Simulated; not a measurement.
# WN₂: Seebeck coefficient, conductivity and power factor with holes

WN₂ in the hexagonal space group P6̄m2; a = 2.878 Å and c = 3.867 Å, at 600 K. Bands from the unnamed code (LDA, 24 × 24 × 14 k-points) were interpolated to a fine mesh. The curves assume rigid bands and one relaxation time τ for all carriers.

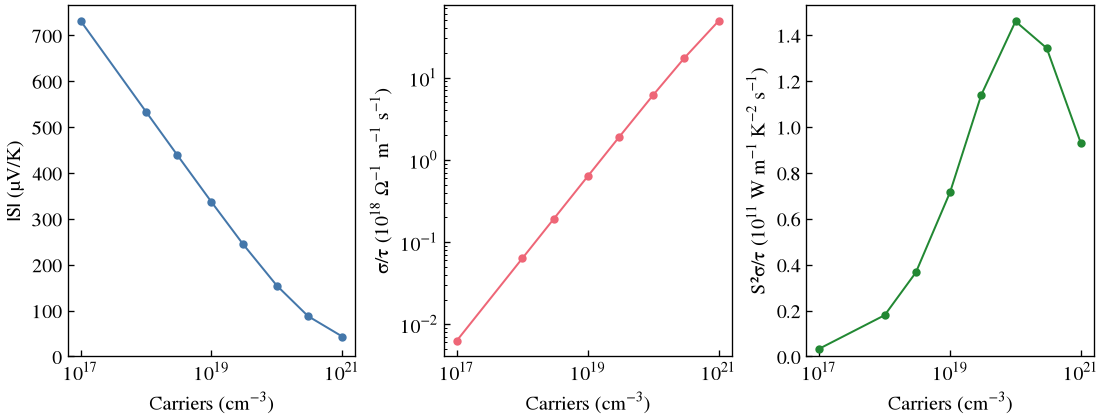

More holes conduct better but lower |S|; S²σ weighs the two. Of the dopings shown, 10²⁰ cm⁻³ gives the largest S²σ/τ, 1.46 × 10¹¹ W m⁻¹ K⁻² s⁻¹, with |S| = 154 µV/K. To turn this into a power factor one needs τ, which these bands don't give: with τ = 10 fs it would be 15 µW cm⁻¹ K⁻². Dopants may not dissolve in such amounts. The bands have no spin–orbit coupling, which in a crystal with W shifts and splits the band edges somewhat. The structure is taken as given: this run doesn't tell whether it is the form that the compound takes at room conditions.

Values given without a source come from calculations.

Measured cost of this study's runs, whether or not they are used above (unnamed code, LDA, WN2, 3 atoms, cutoff 420 eV), all on 2 threads of Arm Neoverse V2, shared host:

| run | k-mesh | dense mesh | runs | wall time |
| --- | --- | --- | --- | --- |
| SCF | 9×9×6 | – | 1 | 1.2 s |
| cell relaxation | 9×9×6 | – | 1 | 6.7 s |
| cell relaxation | 12×12×8 | – | 2 | 9.3 to 16 s each |
| SCF, dense-mesh levels and bands, from a saved state | 12×12×8 | 24×24×14 | 1 | 11 s |
| SCF and states at listed k-points, from a saved state | 12×12×8 | – | 3 | 2.8 to 6.3 s each |
